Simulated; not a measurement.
# Infrared lines of LiBr

LiBr, cubic, space group Fm3̄m (No. 225); a = 5.310 Å. Zone-centre modes computed with LDA from force constants that density-functional perturbation theory gave on 4 × 4 × 4 wavevectors (a plane-wave cutoff of 420 eV and 8 × 8 × 8 k-points), at the computed lattice constants. Each line is drawn with a width of 10 cm⁻¹, chosen for the plot; the lines are those of transverse modes, and the longitudinal ones of polar modes lie higher.

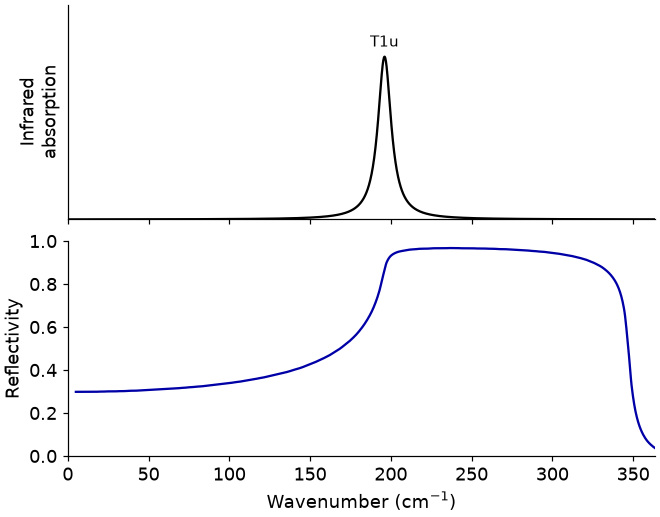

With two atoms in the primitive cell there are 3 optical modes. The two transverse ones lie at 196.1 cm⁻¹; the longitudinal one is lifted by its electric field. The vibrations raise the dielectric constant from 3.69 (electrons alone) to 11.56. By the Lyddane–Sachs–Teller relation the longitudinal partner of the single infrared mode then lies at 347 cm⁻¹. More than 80 % of the light is reflected from about 195 to 340 cm⁻¹: the reststrahlen band. The reflectivity treats each mode as an oscillator whose damping is assumed to be 2 % of its frequency.

Cost of the run (DFPT phonons, LDA, LiBr, 2 atoms, k-mesh 8×8×8, cutoff 420 eV, q-mesh 4×4×4): 67 s of wall time on 4 threads of Arm Neoverse N1, shared host.
